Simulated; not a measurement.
# The substitutional impurity Ga_Al in Al2O3 (R-3c) at charge +1, part 2 of 2

One charge state (+1) of a substitutional impurity in Al2O3 (R-3c), run in a cell of 80 host atoms with 1 Al taken out and 1 Ga put in.

Plane-wave PAW DFT, PBEsol; relaxation and single points of a defect supercell at fixed charge in a uniform background.

So far: Starting point; Geometry, PBEsol.

### 3. Levels and charges at this geometry

Level of this step: plane-wave PAW DFT, PBEsol; single point of a charged defect supercell on the structure relaxed with PBEsol; PAW set soft_1.

The relaxed structure is kept and the sampling changed to a 2×2×2 shifted mesh. This run also reports how far each state near the gap is spread, and the spin density at the nuclei.

The sampling is now a 2×2×2 shifted mesh.

qp1_M1.point/input.yaml reads:

```yaml
crystal:
  checkpoint: "../qp1_M1.relax.run"
  host: checkpoint
total_charge: 1
basis:
  ecutwfc: 420
  xc_grid: 2
hamiltonian:
  xc: pbesol
  pseudopotentials: { kind: paw, paw: { folder: soft_1 }, xc_functional: pbe }
kpoints:
  mp_grid: { grid: [2, 2, 2], shift: [0.5, 0.5, 0.5] }
magnetization:
  spin_polarized: true
  initial_magnetization: 1
  spin_locking: { lock_magnetization: hard }
scf:
  occupations: { method: fermi_dirac, width: 0.01 }
  max_iter: 60
output:
  forces: true
  eigenvalues: true
  charged_corrections:
    epsilon: [3.29, 3.29, 3.26]
    static_epsilon: [9.66, 9.66, 11.75]
    defect_position: [0.426023, 0.426023, 0.426023]
  eigenstates: { localisation: true }
  populations: true
  efg: {}
checkpoint:
  read: "../qp1_M1.relax.run"
  write: "../qp1_M1.point.run"
  compress: false
  write_wavefunctions: false
  write_every: 100000
```

Started as:

```
$ dft run input.yaml --threads 4 --pin off --max-ram 7536MiB --backend cpu --events-out ev --progress --plain --runs-dir out
```

Numbers of over 12 decimals in the logs are rounded to 6 here.

Log:

```text
[...]
crystal.checkpoint: the structure is that of <dir>, a `relax` run, at its step 8: its result, under pbesol at a charge of 1 e; 80 atoms read, 0 with a starting moment; crystal.structure_sha256 for this input is
[...]
Crystal: 80 atoms, lattice volume = 684.717 Å³
Basis set: ecut = 420 eV, 13355 PW (Γ), exchange–correlation on 144×144×144 points (8 copies of the dense FFT grid, shifted against one another)
Bands: 277, of which v1, the nominal top of the filled ones, is band 197 counted from 1 (196 counted from 0)
Symmetry: 1 space group operations
[...]
k-points: 4 of 8 (time reversal used)
[...]
Stability of the state it starts from, as read at its close in the collinear treatment: not read negative (Ritz values of 1 − χ₀K, real part plus size of imaginary part, from 1.0 to 1.5, by its mixing steps under no symmetry); [...]
Starting moments: Σ|m| = 1 μB on 80 of 80 sites; this step starts from the density that it was given
[...]
iter 1 solved again at ethr=4.62e-6 eV; its pass at ethr=3.10e-3 eV (dr2=1.82e-2 eV) is discarded
[...]
SCF iter  11: F=-47054.310645 eV  HF=-47054.310645 eV  |F-HF|=9.63e-9  |Δ(HF+E_count)|=   3.19e-9  Δρ=6.83e-7 (↑5.07e-7 ↓6.83e-7)  dr2=1.11e-8  dr2_m=1.93e-10  M=1.000 μB ∫|m|=1.074 μB  ethr=6.56e-12  ⟨swp⟩=3.0  Hψ=5003  notcnv=0
SCF 1 converged in 11 iterations: F = -47054.310645 eV  dr2 = 1.11e-8
[...]
SCF converged after 11 iterations
[...]
Magnetization: 1.0000 μB (197.0000 up, 196.0000 down)
Absolute magnetization: 1.0738 μB (∫|ρ↑−ρ↓|, with the PAW one-centre terms)
[...]
Per-site moments (μB) at R_I (Å): [(-0.000236805, 0.768980), (0.00174118, 0.780732), (-0.00017563, 0.766415), [... 77 left out ...]
Free energy (F): -47054.310645 eV
[...]
Internal energy: -47054.304563 eV  (E = F + TS)
E sigma→0 (E₀):  -47054.307604 eV
Entropy (-TS):   -0.006081 eV (-0.076 meV/atom)
Fermi energy:    7.519327 (↑ 10.627644, ↓ 7.518489) eV
[...]
--- Forces (eV/Å), atoms counted from 1 ---
  atom   1  Al    -0.02657277    -0.00403663    -0.04749359
  atom   2  Ga     0.06963199     0.00708867    -0.00096165
  [... 15 atoms left out ...]
  atom  18  O     -0.01500282     0.03757930    -0.00818543
  [... 1 atom left out ...]
  atom  20  O     -0.01776563    -0.04973548    -0.00352914
  [... 4 atoms left out ...]
  atom  25  O     -0.00520529     0.04594041    -0.02363077
  atom  26  O     -0.00464701    -0.01354217    -0.00123286
  [... 20 atoms left out ...]
  atom  47  O     -0.04284394     0.02570447     0.02098217
  [... 1 atom left out ...]
  atom  49  O     -0.01482914    -0.03143276    -0.00620174
  [... 3 atoms left out ...]
  atom  53  Al     0.00151871     0.00649156     0.03681894
  [... 9 atoms left out ...]
  atom  63  Al    -0.01901697     0.01315535    -0.02565982
  [... 17 atoms left out ...]
  max |Σ_I F_I| component: 3.34e-6 eV/Å
--- PAW observables at the nuclei: V_zz in 10²¹ V/m², potentials from the cell's mean, atoms counted from 1 ---
  atom   1  Al V_zz =    +0.588350   η = 0.1961   by run symmetry: allowed
            electrostatic potential = -1231.590218 V   contact ρ = 10081.653604 e/Å³   contact ρ_s (e/Å³): all electrons -0.031034, valence -0.031232
  atom   2  Ga V_zz =    +2.855152   η = 0.0803   by run symmetry: allowed
[...]
atom  18  O  V_zz =    -3.440572   η = 0.3601   by run symmetry: allowed
[...]
atom  20  O  V_zz =    -4.557832   η = 0.7913   by run symmetry: allowed
[...]
atom  25  O  V_zz =    -3.417775   η = 0.3829   by run symmetry: allowed
[...]
atom  26  O  V_zz =    -4.537138   η = 0.7620   by run symmetry: allowed
[...]
atom  47  O  V_zz =    -3.468725   η = 0.3779   by run symmetry: allowed
[...]
atom  49  O  V_zz =    -4.538758   η = 0.7744   by run symmetry: allowed
[...]
atom  53  Al V_zz =    +0.528575   η = 0.3508   by run symmetry: allowed
[...]
atom  63  Al V_zz =    +0.492151   η = 0.5105   by run symmetry: allowed
[...]
F Makov-Payne    = n/a  (the rows are of the electrons' constant alone; dft place-levels tells what screens the charge)
[...]
--- Band table (eV; the first three rows and the last of 8) ---
[...]
[... further k-points left out ...]
--- Löwdin populations: 80 sites ---
  site symbol       q [e]    m [muB]
     0     Al      1.7378    -0.0029
     1     Ga     11.9502    -0.0034
  [... 15 atoms left out ...]
    17      O      6.7327     0.0391
  [... 1 atom left out ...]
    19      O      6.7202     0.0225
  [... 4 atoms left out ...]
    24      O      6.7330     0.0367
    25      O      6.7218     0.0198
  [... 20 atoms left out ...]
    46      O      6.7320     0.0397
  [... 1 atom left out ...]
    48      O      6.7190     0.0252
  [... 3 atoms left out ...]
    52     Al      1.7342    -0.0025
  [... 9 atoms left out ...]
    62     Al      1.7347    -0.0025
  [... 17 atoms left out ...]
  spilling = 0.007473 (of n_electrons = 393.000000)
```

It took 2.3 min on 4 threads of Intel Xeon Platinum 8175M at 2.50GHz (Skylake/Cascade Lake), shared host; peak memory 4.1 GiB.

Under PBEsol at a 2×2×2 shifted mesh the largest force component on this structure is 0.08 eV/Å.

States next to the filling edge at the first k-point, on the run's own zero (eigenstates.tsv). The participation number counts the atoms that a state is spread over, of 80; bands count from 0.

```csv
spin,band,energy (eV),occupation,participation,largest share on,share
down,189,7.313,1.00,41.1,O79,0.05
down,190,7.322,1.00,44.0,O70,0.05
down,191,7.334,1.00,32.6,O58,0.06
down,192,7.339,1.00,42.5,O15,0.05
down,193,7.360,1.00,47.2,O48,0.04
down,194,7.449,1.00,27.3,O59,0.08
down,195,7.538,0.12,50.3,O18,0.03
down,196,7.565,0.01,49.8,O47,0.03
down,197,13.748,0.00,46.6,Ga2,0.09
down,198,14.946,0.00,15.0,Ga2,0.22
down,199,15.609,0.00,59.9,Ga2,0.07
up,191,7.297,1.00,33.8,O58,0.06
up,192,7.303,1.00,42.8,O15,0.05
up,193,7.320,1.00,47.4,O48,0.04
up,194,7.402,1.00,27.0,O59,0.08
up,195,7.498,1.00,51.3,O27,0.03
up,196,7.520,1.00,50.8,O39,0.03
up,197,13.733,0.00,46.0,Ga2,0.09
up,198,14.928,0.00,15.0,Ga2,0.22
up,199,15.596,0.00,60.2,Ga2,0.07
up,200,16.480,0.00,67.6,Ga2,0.03
up,201,16.565,0.00,68.5,O58,0.02
```

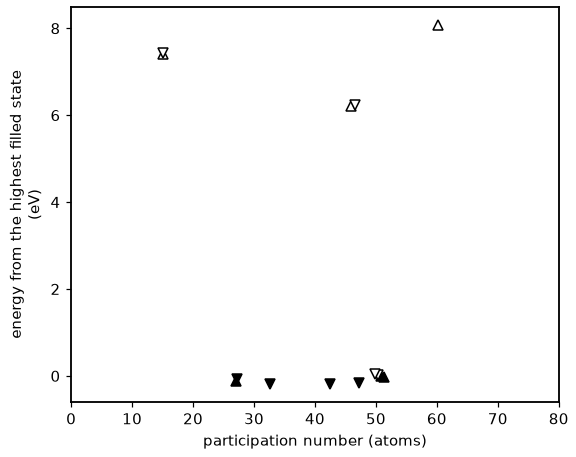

States next to the filling edge at the first k-point: energy against spread. Filled marks are occupied, open marks empty; triangles up and down are the spins.

Löwdin populations of the atoms near the centre, and their excess over far atoms of the same element, which can also hold differences between inequivalent host sites (the log counts sites from 0):

```csv
atom,distance from the centre (Å),electrons,excess
Ga2,0.07,11.950,-
O49,1.92,6.719,-0.041
O26,1.93,6.722,-0.038
O20,1.93,6.720,-0.040
O47,2.01,6.732,-0.028
O25,2.01,6.733,-0.027
O18,2.02,6.733,-0.028
Al1,2.64,1.738,0.001
```

The atoms' spheres hold 0.90 of the 1 μB, none over 0.04 μB.

Isotropic hyperfine couplings from the contact spin densities (Fermi contact term with core polarisation, no dipolar part), the largest:

```csv
atom,isotope,distance from the centre (Å),contact spin density (e/Å³),A (MHz)
Ga2,69Ga,0.07,-0.181,-28.8
Al1,27Al,2.64,-0.0310,-5.4
Al14,27Al,3.52,-0.0304,-5.2
Al44,27Al,3.51,-0.0300,-5.2
Al24,27Al,3.51,-0.0287,-5.0
Al63,27Al,2.81,-0.0274,-4.7
Al53,27Al,2.82,-0.0271,-4.7
Al33,27Al,2.82,-0.0269,-4.6
Al71,27Al,5.76,-0.0253,-4.4
Al51,27Al,5.46,-0.0252,-4.4
```

From the caveats of place-levels on the PBEsol run of this state at a 2×2×2 shifted mesh, each cut to its opening words:

- charge +1 (1 μB): it parts from the run at its places by a charge that spreads by about 3.3 Å along one vector (1.4 Å or more is wide), by its potential at epsilon [3.29, 3.29, [...]
- charge +1 (1 μB): a band-filling correction moves a carrier to the host's band edge, which changes its energy by -0.212 eV
- charge +1 (1 μB): its moments are held at its close (magnetization.spin_locking), by a field of 0.001 eV a Bohr magneton, and its energy and levels are of the state that this [...]

### 4. Outcome

```yaml
charge: +1
total_moment: 1.00 μB, locked in the input
energy_gained_in_the_first_finished_relaxation_of_this_state_as_set_up: 1.97 eV, from the randomly displaced start
largest_displacement_from_the_ideal_sites: 0.07 Å
neighbours_of_ga2: O 1.89, O 1.90, O 1.90, O 2.06, O 2.06, O 2.06 Å
move_of_ga2_off_its_site: 0.07 Å
states_at_the_filling_edge: filled in part
```

What this shows: At charge +1 the cell relaxes by 1.97 eV from its start (a figure that depends in part on that start) in its first finished relaxation; after the last one (PBEsol) atoms stand up to 0.07 Å from the ideal sites. place-levels (PBEsol) holds charge +1 at 1 μB, and puts (+1/0) at 0.00 eV (with band filling) above the valence top, with a gap of 6.04 eV. The energy fell by 1.968 eV from the randomly displaced start; against the sites as typed, O26 ends farthest off, by 0.07 Å, once the mean shift is taken out. Against a neutral run at the same places, place-levels reads the difference in charge as wide (3.27 Å where it is widest against the cell, wide from 1.36 Å); the carrier so read can be that of either run. Under PBEsol at a 2×2×2 shifted mesh, some levels at the filling edge are filled in part, under a smearing of 0.01 eV. Under PBEsol at a 2×2×2 shifted mesh, the place-levels run that reads this state adds a band-filling term of -0.21 eV, which it does where it finds carriers beyond a band edge of the host. Under PBEsol the spin or a carrier reads as spread out; as far as it is, those hyperfine couplings shrink as the cell grows and aren't those of a centre alone. Limits: PBEsol makes the gap too small and tends to spread out bound carriers.

[Logs are printed without paths, hosts, clocks, repeated set-up lines and the standing remarks that a program may print on its own settings, such as how far it seeks lower states.]

[Hosts, paths, dates, database ids (printed as entryN), source tags and the programs' standing remarks are cut or masked in the printed files.]

[A defect's name tells the site on which it was built; relaxed atoms can leave that site.]

[For some hosts the program warned that the k-mesh of the response run may be too coarse for force constants and the static dielectric constant; such warnings are not shown here.]
